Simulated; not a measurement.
# The band structure of TaSe₂

TaSe₂ in the trigonal space group R3m; a = 3.472 Å and c = 20.218 Å. The plot shows bands taken from an LDA calculation by the program (a plane-wave cutoff of 420 eV and 12 × 12 × 12 k-points). Dots are the computed points. Zero is the Fermi level.

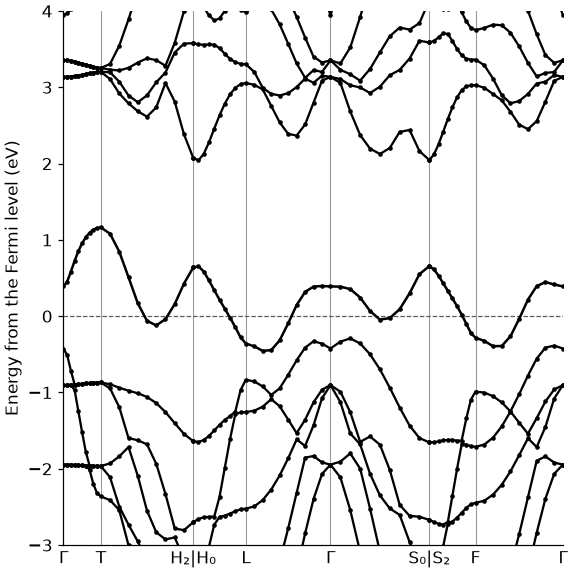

There is no gap: one band passes through the Fermi level on the path. It runs from −0.46 eV between L and Γ (about 20 % of the way from L) to 1.16 eV at T. Spin–orbit coupling is left out; with Ta in the crystal it would split and shift some of these bands, gaps included. This is not the usual form of TaSe₂, which has the space group P6₃/mmc.

Measured cost: 18 s on 4 threads of Arm Neoverse V2, shared host (SCF and bands, LDA, TaSe2, 3 atoms, k-mesh 12×12×12, cutoff 420 eV).
